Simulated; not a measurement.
**Angle-resolved view of the (111) face of CsCl-type YCu (slab Y6Cu5)**

Aim: the bands that angle-resolved photoemission would see on the (111) face of CsCl-type YCu (slab Y6Cu5), and the vacuum level.

Calculated with an electronic-structure code; DFT, LDA, plane-wave PAW, default files, scalar-relativistic.

## Step 1: The starting structure

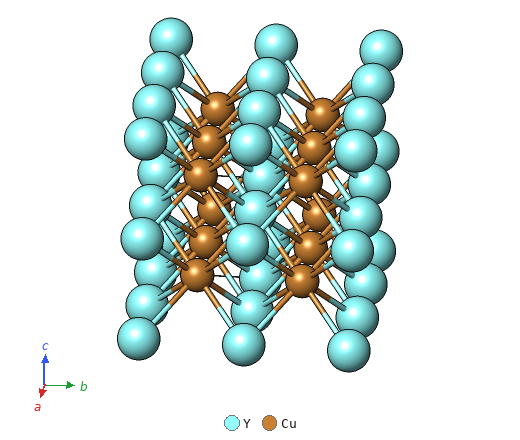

The cell as given, slightly off an axis (yttrium teal, copper orange). 3×2×2 cells are drawn. Some periodic images of atoms are drawn too.

## Step 2: The crystal that the slab is cut from

The crystal itself, as given and without relaxation, is the reference for what the surface changes.

input.yaml

```yaml
crystal:
  lattice:
    - [3.45811539, 0.0, 0.0]
    - [0.0, 3.45811539, 0.0]
    - [0.0, 0.0, 3.45811539]
  atoms:
    - { symbol: "Y", position: [0.0, 0.0, 0.0] }
    - { symbol: Cu, position: [0.5, 0.5, 0.5] }
kpoints:
  mp_grid: { grid: [12, 12, 12] }
scf:
  occupations: { method: fermi_dirac, width: 0.05 }
  n_extra_bands: 12
hamiltonian:
  xc: lda
  pseudopotentials: { kind: paw }
output:
  forces: true
  stress: true
  dos:
    projected: true
    de: 0.05
    e_range: [-30, 12]
    nscf_kmesh: { grid: [16, 16, 16] }
```

Run with:

```console
$ dft run input.yaml --threads 4 --pin off --max-ram 14336MiB --backend cpu --events-out ev --progress --plain --runs-dir out
```

Numbers of over 12 decimals in the logs are rounded to 6 here.

The log of the run:

```text
scf.n_extra_bands = 12 over 15 filled bands (N_el = 30.0): the run solves 27 bands
Engine: dft, aarch64-unknown-linux-gnu
Pseudopotentials: kind: paw
Pseudopotential: Y, paw, valence charge 11, recommended cutoff 420 eV (normal), Y.paw
Pseudopotential: Cu, paw, valence charge 19, recommended cutoff 420 eV (normal), Cu.paw
Functional definition: SPW92
  exchange = slater_x
  correlation = pw_c
Crystal: 2 atoms, lattice volume = 41.354 Å³
Basis set: ecut = 420 eV, 799 PW (Γ)
Bands: 27, of which v1, the nominal top of the filled ones, is band 15 counted from 1 (14 counted from 0)
Symmetry: 48 space group operations
Space group: Pm-3m (ITA 221), of the structure as read, at distance tolerance 3.5e-5 Å
k-points: 84 of 1728
Non-local potential: Y, projectors of the file, l = 0: 3, l = 1: 2, l = 2: 2, l = 3: 1
Non-local potential: Cu, projectors of the file, l = 0: 3, l = 1: 2, l = 2: 3, l = 3: 1
PAW form: soft (Blöchl's): semilocal exchange-correlation on the pseudo side does not see the compensation charge
PAW frozen core: Y, regenerated for the run's functional, and the local potential with it (the file was generated under x = pbe(κ = 0.804, μ = 0.219515), c = pbe(β = 0.066725))
PAW frozen core: Cu, regenerated for the run's functional, and the local potential with it (the file was generated under x = pbe(κ = 0.804, μ = 0.219515), c = pbe(β = 0.066725))
PAW one-centre angular grid: Y, 590 points (default); XC on 64 Gauss nodes
PAW one-centre angular grid: Cu, 590 points (default); XC on 64 Gauss nodes
Initial density: superposition of atomic densities (neutral atoms: chi_scale 0, normalization atom), corrected by the library's trained network
Initial wavefunctions: pseudopotential atomic-orbital guess
Functional: x = slater, c = lda
SCF iter   1: F=—  HF=-10301.694981 eV  |F-HF|=—  |Δ(HF+E_count)|=         —  Δρ=1.38e-2  dr2=3.45e-2  ethr=1.77e-3  ⟨swp⟩=5.7  Hψ=10135  notcnv=0  defer=56
preconditioner: auto → Kerker (q_TF=auto, 2.586 Å⁻¹)  [metal: Δε(μ)=0.048 eV  Ē_g=17.057 eV  σ=0.050 eV  W_gap=0.23  n_scr=18 (ndim 8)  ℏωp=25.8 eV  f_vac=0.000  D(μ)=1.08/eV (n_scr^D=6)]
SCF iter   2: F=—  HF=-10301.688535 eV  |F-HF|=—  |Δ(HF+E_count)|=   6.45e-3  Δρ=2.82e-3  dr2=1.30e-3  ethr=1.15e-4  ⟨swp⟩=2.0  Hψ=4068  notcnv=0  defer=317
SCF iter   3: F=—  HF=-10301.688250 eV  |F-HF|=—  |Δ(HF+E_count)|=   2.85e-4  Δρ=1.84e-3  dr2=5.34e-4  ethr=4.33e-6  ⟨swp⟩=1.3  Hψ=2013  notcnv=0  defer=317
SCF iter   4: F=—  HF=-10301.688080 eV  |F-HF|=—  |Δ(HF+E_count)|=   1.70e-4  Δρ=1.86e-4  dr2=1.80e-5  ethr=1.78e-6  ⟨swp⟩=2.0  Hψ=2103  notcnv=0  defer=317
SCF iter   5: F=—  HF=-10301.688079 eV  |F-HF|=—  |Δ(HF+E_count)|=   5.86e-8  Δρ=8.17e-5  dr2=3.63e-6  ethr=5.98e-8  ⟨swp⟩=2.4  Hψ=2706  notcnv=0  defer=317
SCF iter   6: F=—  HF=-10301.688079 eV  |F-HF|=—  |Δ(HF+E_count)|=   8.88e-8  Δρ=8.57e-6  dr2=1.88e-8  ethr=3.33e-10  ⟨swp⟩=7.6  Hψ=10442  notcnv=0
SCF iter   7: F=-10301.688079 eV  HF=-10301.688079 eV  |F-HF|=4.59e-9  |Δ(HF+E_count)|=   4.11e-9  Δρ=3.72e-6  dr2=4.09e-9  ethr=6.25e-11  ⟨swp⟩=4.0  Hψ=5505  notcnv=0
SCF 1 converged in 7 iterations: F = -10301.688079 eV  dr2 = 4.09e-9
  greatest PAW one-centre occupation: 1.000 electrons in one spin orbital (limit 2), on the Cu atom at site 1 (counted from 0), in its partial waves of l = 0
NSCF: frozen V_eff on 165 k-points
SCF converged after 7 iterations
Free energy (F): -10301.688079 eV
Harris-Foulkes:  -10301.688079 eV  (|F-HF|=4.59e-9)
Internal energy: -10301.678262 eV  (E = F + TS)
E sigma→0 (E₀):  -10301.683170 eV
Entropy (-TS):   -0.009818 eV (-4.909 meV/atom)
Fermi energy:    12.133079 eV
--- Per-component energies (eV) ---
  E_band       = -539.802137
  E_kinetic    = 606.019598
  E_local      = -5692.136729  (includes V_loc(G=0)·N_el)
  E_nonlocal   = 445.045380
  E_hartree    = 2460.195684
  E_xc         = -260.783134
  E_vxc        = -314.051185  (∫ρ·V_xc dr)
  E_paw        = -4315.583716  (= ΣΔE_a)
  E_vpaw       = -505.075831  (= ΣTr[D̂ρ^β])
  E_aug_tail   = 0.000200  (compensation charges beyond the density's cutoff)
  E_ewald      = -3545.214791
  E_core_change = 0.779246  (= ΣΔE_core)
  E_smearing   = -0.009818  (= −TS)
  E_closure    = -0.000000  (closes the sum)
  Σ components = -10301.688079   (vs F -10301.688079, Δ=0.00e0)
--- Forces (eV/Å), atoms counted from 1 ---
  atom   1  Y     -0.00000000     0.00000000    -0.00000000
  atom   2  Cu     0.00000000    -0.00000000    -0.00000000
  max |Σ_I F_I| component: 5.32e-29 eV/Å
--- Stress (GPa, compression-positive) ---
       -5.018943      -0.000000       0.000000
        0.000000      -5.018943       0.000000
        0.000000       0.000000      -5.018943
  P = ⅓ Tr σ = -5.0189 GPa (-50.189 kbar)
--- Band table (eV; the first three rows and the last of 84) ---
  k-point 0: bands = [... 11 lower, 9.2007, 9.2007, 9.2007, 12.5661, 12.5661, 16.8608, 16.8608, 16.8608, ... 8 higher]
  k-point 1: bands = [... 11 lower, 9.1968, 9.1968, 9.2060, 12.5588, 12.5776, 16.3211, 16.3211, 16.8593, ... 8 higher]
  k-point 2: bands = [... 11 lower, 9.1864, 9.1864, 9.2205, 12.5239, 12.5379, 15.5250, 15.5250, 16.8553, ... 8 higher]
  k-point 83: bands = [... 11 lower, 9.5013, 9.5013, 10.4522, 10.4522, 10.4522, 13.5890, 18.2915, 18.2915, ... 8 higher]
```

Run time: 2.5 s. Hardware: 4 threads of Arm Neoverse V2, shared host; peak memory 0.38 GiB; 9.1 s of CPU time.

Reading the cycles: dr2 is the Hartree energy of the density residual (eV), the measure of convergence; HF is the Harris–Foulkes estimate of the energy, which meets the free energy F at convergence.

This step gave:

```
free energy                                    : -10301.6881 eV
energy at zero smearing                        : -10301.6832 eV
smearing term TS                               : 0.009818 eV
Fermi energy                                   : 12.13 eV
symmetry operations                            : 48
pressure                                       : -5.019 GPa
zero of energy                                 : Fermi level
share of occupied states in no projected shell : 0.0097 of the occupied states in the window
DOS at the Fermi level                         : 1.116 states/eV/cell
```

The spectra weight each projected shell by its atomic cross section (Dirac–Hartree–Slater) and angular factor, for linear light with the analyser at 30° from the polarisation. Broadening, on top of any smearing of the DOS itself: a Gaussian of 0.6 eV and a Lorentzian of 0.2 eV plus 0.03 times the binding energy (full widths), Fermi edge at 300 K. Curves are cut 10 eV under the photon energy, above any shell that the free atom's threshold puts out of reach, or at the lower edge of the window: 11.2 eV at 21.2 eV, 24.4 eV at 60 eV, 24.4 eV at 400 eV, 24.4 eV at 1486.7 eV and 24.4 eV at 8047.8 eV. Dipole terms alone, which is rough above 3 keV; no background, satellites or final-state effects.

Share of each shell in the spectrum's area (%), by photon energy:

```
shell  21.2 eV  60 eV  400 eV  1486.7 eV  8047.8 eV
 Y 5s      0.3    0.3     0.3        0.9        3.7
 Y 4p      0.0   11.4    19.3       61.7       86.5
 Y 4d     66.4    1.5     4.1        4.1        1.0
Cu 4s      0.3    0.4     0.5        1.5        4.9
Cu 3d     32.8   86.3    75.7       31.5        3.8
```

At this lattice the functional leaves a pressure of -5.0 GPa, which narrows the bands against the functional's own equilibrium. At the Fermi level the DOS is 1.12 states/eV a cell, and on the broadened curves Y 4d holds 69 % of the total there.

## Step 3: Relaxing the atoms

System of this step: Y6Cu5. The cell holds 11 atoms: 6 Y and 5 Cu. Cell: a = 4.891 Å, b = 4.891 Å, c = 25.983 Å, α = 90.0°, β = 90.0°, γ = 60.0°. It derives from YCu. How the cell was made: not stoichiometric; both faces alike. Regions: L1, 1 atom (1 Y); L2, 1 atom (1 Cu); L3, 1 atom (1 Y); mid, 3 atoms (2 Y and 1 Cu); rest, 5 atoms (3 Cu and 2 Y). Vacuum lies along c.

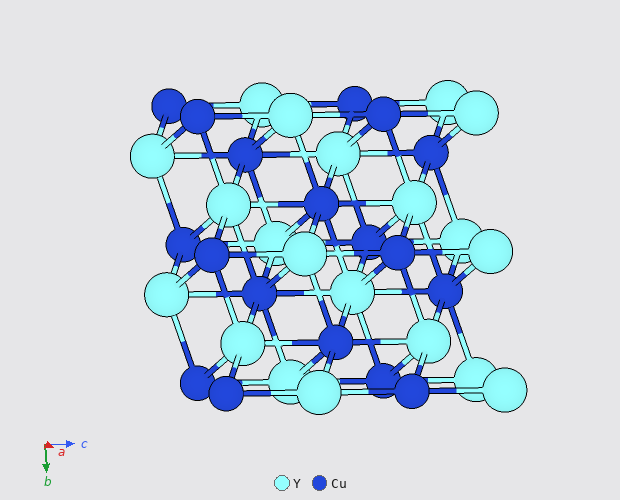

The cell of this step (yttrium light teal, copper blue). 1×2×1 cells are drawn. Some periodic images of atoms are drawn too.

The cut or typed positions aren't at rest, and spectra shift with geometry, so the relaxation comes first. 4 atoms are held to stand for the bulk.

input.yaml

```yaml
crystal:
  lattice:
    - [4.8905136848, 0.0, 0.0]
    - [2.4452568424, 4.2353090886, 0.0]
    - [0.0, 0.0, 25.9827192565]
  atoms:
    - { symbol: "Y", position: [1.0, 0.0, 0.69210305] }
    - { symbol: Cu, position: [0.333333333, 0.333333333, 0.65368244] }
    - { symbol: "Y", position: [0.666666667, 0.666666667, 0.61526183] }
    - { symbol: Cu, position: [1.0, 0.0, 0.57684122] }
    - { symbol: "Y", position: [0.333333333, 0.333333333, 0.53842061] }
    - { symbol: Cu, position: [0.666666667, 0.666666667, 0.5] }
    - { symbol: "Y", position: [1.0, 0.0, 0.46157939] }
    - { symbol: Cu, position: [0.333333333, 0.333333333, 0.42315878] }
    - { symbol: "Y", position: [0.666666667, 0.666666667, 0.38473817] }
    - { symbol: Cu, position: [1.0, 0.0, 0.34631756] }
    - { symbol: "Y", position: [0.333333333, 0.333333333, 0.30789695] }
kpoints:
  mp_grid: { grid: [6, 6, 1] }
scf:
  occupations: { method: fermi_dirac, width: 0.05 }
  n_extra_bands: 10
hamiltonian:
  xc: lda
  pseudopotentials: { kind: paw }
output:
  forces: true
  write_potential: true
  volumetric_format: []
relax:
  f_tol: 0.03
  max_steps: 45
  constraints: [{ sites: [3, 4, 5, 6] }]
```

The log of the run:

```text
Warning: crystal.symmetry: narrowed to the stabiliser of the relax constraints — unitary ops 12 → 6; lowered at sites 3, 7 (the operations that carried what is held of a site onto what its image site leaves free; the constrained walk keeps no symmetry that its constraints do not admit)
[...]
Crystal: 11 atoms, lattice volume = 538.176 Å³
Basis set: ecut = 420 eV, 10545 PW (Γ)
Bands: 91, of which v1, the nominal top of the filled ones, is band 81 counted from 1 (80 counted from 0)
Symmetry: 6 space group operations
k-points: 7 of 36 (time reversal used)
[...]
SCF iter   1: F=—  HF=-55250.794392 eV  |F-HF|=—  |Δ(HF+E_count)|=         —  Δρ=7.73e-3  dr2=3.27e-1  ethr=1.77e-3  ⟨swp⟩=7.3  Hψ=2458  notcnv=0
[...]
SCF iter   8: F=-55250.748854 eV  HF=-55250.748854 eV  |F-HF|=6.33e-7  |Δ(HF+E_count)|=   1.44e-5  Δρ=3.14e-5  dr2=8.01e-6  ethr=1.40e-8  ⟨swp⟩=10.6  Hψ=5461  notcnv=0
SCF 1 converged in 8 iterations: F = -55250.748854 eV  dr2 = 8.01e-6
[...]
relax step   1: F+E_penalty+E_count = -55250.74885373 eV  Δ(F+E_penalty+E_count) = +0.000e0 eV  max|allowed force component| = 6.106e-1 eV/Å  Δτ_max = 0.0000 Å  (8 SCF iters, dr2 threshold 2.25e-5 eV, accepted)
[...]
iter 1 solved again at ethr=5.70e-4 eV; its pass at ethr=3.10e-3 eV (dr2=9.17e-1 eV) is discarded
[...]
SCF iter   9: F=-55250.951680 eV  HF=-55250.951679 eV  |F-HF|=2.61e-7  |Δ(HF+E_count)|=   3.19e-6  Δρ=2.04e-5  dr2=1.91e-6  ethr=1.45e-8  ⟨swp⟩=10.9  Hψ=5705  notcnv=0
SCF 2 converged in 9 iterations: F = -55250.951680 eV  dr2 = 1.91e-6
relax step   2: F+E_penalty+E_count = -55250.95167965 eV  Δ(F+E_penalty+E_count) = -2.028e-1 eV  max|allowed force component| = 1.669e-1 eV/Å  Δτ_max = 0.1990 Å  (9 SCF iters, dr2 threshold 2.33e-5 eV, accepted)
SCF iter   1: F=—  HF=-55251.069351 eV  |F-HF|=—  |Δ(HF+E_count)|=         —  Δρ=8.05e-3  dr2=8.46e-1  ethr=2.24e-3  ⟨swp⟩=3.7  Hψ=1397  notcnv=0
[...]
SCF iter   9: F=-55250.979732 eV  HF=-55250.979731 eV  |F-HF|=6.65e-7  |Δ(HF+E_count)|=   9.03e-7  Δρ=1.40e-5  dr2=1.02e-6  ethr=1.08e-9  ⟨swp⟩=9.7  Hψ=5215  notcnv=0
SCF 3 converged in 9 iterations: F = -55250.979732 eV  dr2 = 1.02e-6
relax step   3: F+E_penalty+E_count = -55250.97973153 eV  Δ(F+E_penalty+E_count) = -2.805e-2 eV  max|allowed force component| = 7.489e-2 eV/Å  Δτ_max = 0.1066 Å  (9 SCF iters, dr2 threshold 1.74e-6 eV, accepted)
SCF iter   1: F=—  HF=-55250.989763 eV  |F-HF|=—  |Δ(HF+E_count)|=         —  Δρ=2.12e-3  dr2=6.95e-2  ethr=6.13e-4  ⟨swp⟩=3.1  Hψ=1027  notcnv=0
[...]
SCF iter  10: F=-55250.981906 eV  HF=-55250.981906 eV  |F-HF|=5.74e-9  |Δ(HF+E_count)|=   3.67e-8  Δρ=1.70e-6  dr2=1.40e-8  ethr=6.21e-11  ⟨swp⟩=9.1  Hψ=4253  notcnv=0
SCF 4 converged in 10 iterations: F = -55250.981906 eV  dr2 = 1.40e-8
relax step   4: F+E_penalty+E_count = -55250.98190566 eV  Δ(F+E_penalty+E_count) = -2.174e-3 eV  max|allowed force component| = 2.443e-2 eV/Å  Δτ_max = 0.0420 Å  (10 SCF iters, accepted)
NSCF: frozen V_eff on 7 k-points
the search or the solves at the SCF's close seem to have found levels that the self-consistency loop had missed (the run counts 2). By its estimate they hold under 1e-12 electrons; where the run keeps them, the occupations were computed again with them
WARN: The output density's exchange-correlation potential varies sharply where the density is thin. Do not read a vacuum level from v_tot or v_xc, or from such a field of the output density. On a cell that repeats whose density bears no net charge and no dipole along the vacuum's axis use v_es (v_loc + v_h of the components); under efield.dipole_correction with no amplitude use v_es + v_field, which holds any externa [...]
SCF converged after 10 iterations
Free energy (F): -55250.981906 eV
[...]
Internal energy: -55250.906371 eV  (E = F + TS)
E sigma→0 (E₀):  -55250.944138 eV
Entropy (-TS):   -0.075534 eV (-6.867 meV/atom)
Fermi energy:    3.775981 eV
[...]
--- Forces (eV/Å), atoms counted from 1 ---
  atom   1  Y      0.00000000    -0.00000000    -0.00899858
  atom   2  Cu     0.00000000     0.00000000     0.02442710
  atom   3  Y     -0.00000000    -0.00000000    -0.02085797
  atom   4  Cu    -0.00000000     0.00000000    -0.00549985
  atom   5  Y      0.00000000    -0.00000000    -0.16445973
  atom   6  Cu    -0.00000000     0.00000000    -0.00224257
  atom   7  Y     -0.00000000     0.00000000     0.15147257
  atom   8  Cu     0.00000000    -0.00000000     0.01173913
  atom   9  Y      0.00000000     0.00000000     0.02292754
  atom  10  Cu    -0.00000000     0.00000000    -0.02389318
  atom  11  Y     -0.00000000     0.00000000     0.01532498
  max |Σ_I F_I| component: 6.05e-5 eV/Å
--- Band table (eV; the first three rows and the last of 7) ---
  k-point 0: bands = [... 77 lower, 2.8386, 2.8386, 3.8387, 3.8387, 3.9702, 4.0495, 4.1616, 4.1616, ... 6 higher]
  k-point 1: bands = [... 77 lower, 2.7060, 3.0667, 3.3074, 3.8231, 3.9675, 4.0493, 4.1567, 4.1803, ... 6 higher]
  k-point 2: bands = [... 77 lower, 3.1762, 3.3203, 3.4485, 3.6371, 3.8520, 4.0962, 4.2290, 4.2857, ... 6 higher]
  k-point 6: bands = [... 77 lower, 2.7380, 3.3295, 3.3310, 4.0146, 4.1042, 4.2021, 4.2027, 4.6393, ... 6 higher]
--- Relaxed structure (4 steps of the walk, 4 accepted, 0 SCFs on fresh bases) ---
  F+E_penalty+E_count = -55250.98190566 eV   max|allowed force component| = 2.443e-2 eV/Å
  atoms:
    - { symbol: Y, position: [1.000000, -2.2709107320115743e-17, 0.682590] }
    - { symbol: Cu, position: [0.333333, 0.333333, 0.645923] }
    - { symbol: Y, position: [0.666667, 0.666667, 0.609974] }
    - { symbol: Cu, position: [1.000000, -2.2709107320115743e-17, 0.57684122] }
    - { symbol: Y, position: [0.333333, 0.333333, 0.53842061] }
    - { symbol: Cu, position: [0.666667, 0.666667, 0.5] }
    - { symbol: Y, position: [1.000000, -2.2709107320115743e-17, 0.46157939] }
    - { symbol: Cu, position: [0.333333, 0.333333, 0.422876] }
    - { symbol: Y, position: [0.666667, 0.666667, 0.389921] }
    - { symbol: Cu, position: [1.000000, -2.2709107320115743e-17, 0.354034] }
    - { symbol: Y, position: [0.333333, 0.333333, 0.317180] }
```

It took 40 s on 4 threads; peak memory 1.3 GiB.

The steps of the relaxation:

```
step  energy less that of the first step (eV)  largest force component (eV/Å)
   1                                   0.0000                          0.6106
   2                                  -0.2028                          0.1669
   3                                  -0.2309                          0.0749
   4                                  -0.2331                          0.0244
```

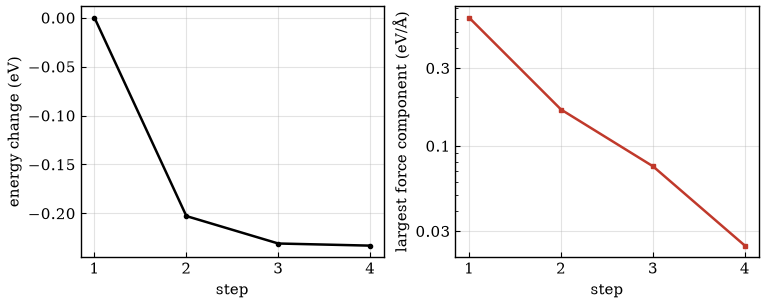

Energy and largest force along the relaxation.

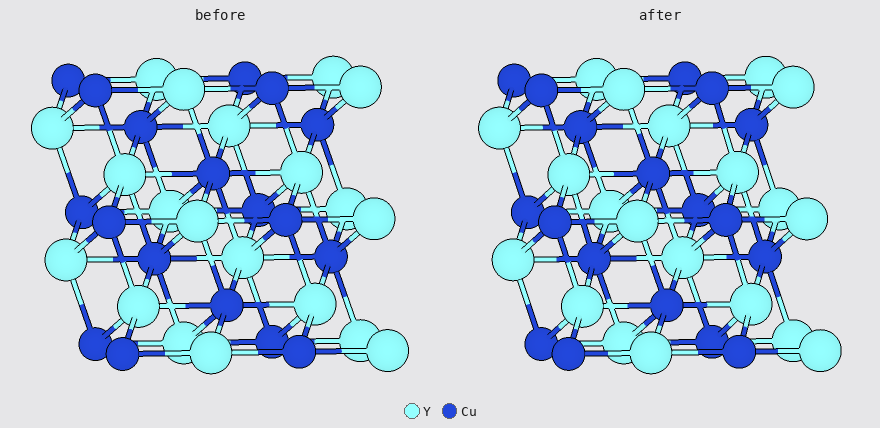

The structure before and after the relaxation, drawn at the same scale.

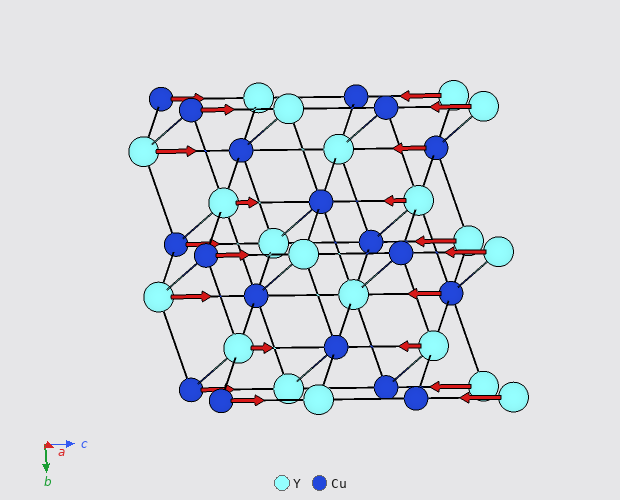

Displacements in the relaxation, exaggerated; the longest in the cell stands for 0.25 Å. 1×2×1 cells are drawn. Some periodic images of atoms are drawn too.

The atoms that moved most (Å):

```
atom     dx     dy      dz  length
  Y1  0.000  0.000  -0.247   0.247
 Y11  0.000  0.000   0.241   0.241
 Cu2  0.000  0.000  -0.202   0.202
Cu10  0.000  0.000   0.200   0.200
  Y3  0.000  0.000  -0.137   0.137
  Y9  0.000  0.000   0.135   0.135
 Cu8  0.000  0.000  -0.007   0.007
```

Numbers from this step:

* free energy: -55250.9819 eV
* energy at zero smearing: -55250.9441 eV
* smearing term TS: 0.07553 eV
* Fermi energy: 3.776 eV
* symmetry operations: 6
* work function, upper face: 2.763 eV
* work function, lower face: 2.763 eV

The relaxation ends 21 meV an atom lower, with a largest force component of 0.024 eV/Å on the free atoms.

[end of part 1 of 4]

[Logs are printed without paths, hosts, clocks, repeated set-up lines and the standing remarks that a program may print on its own settings, such as how far it seeks lower states.]

[Hosts, paths, dates, database ids (printed as entryN), source tags and the programs' standing remarks are cut or masked in the printed files.]

[Maps of the electrostatic potential energy from the program leave out the sawtooth potential of an applied field or a dipole correction, so their vacuum need not be flat; work functions include it.]
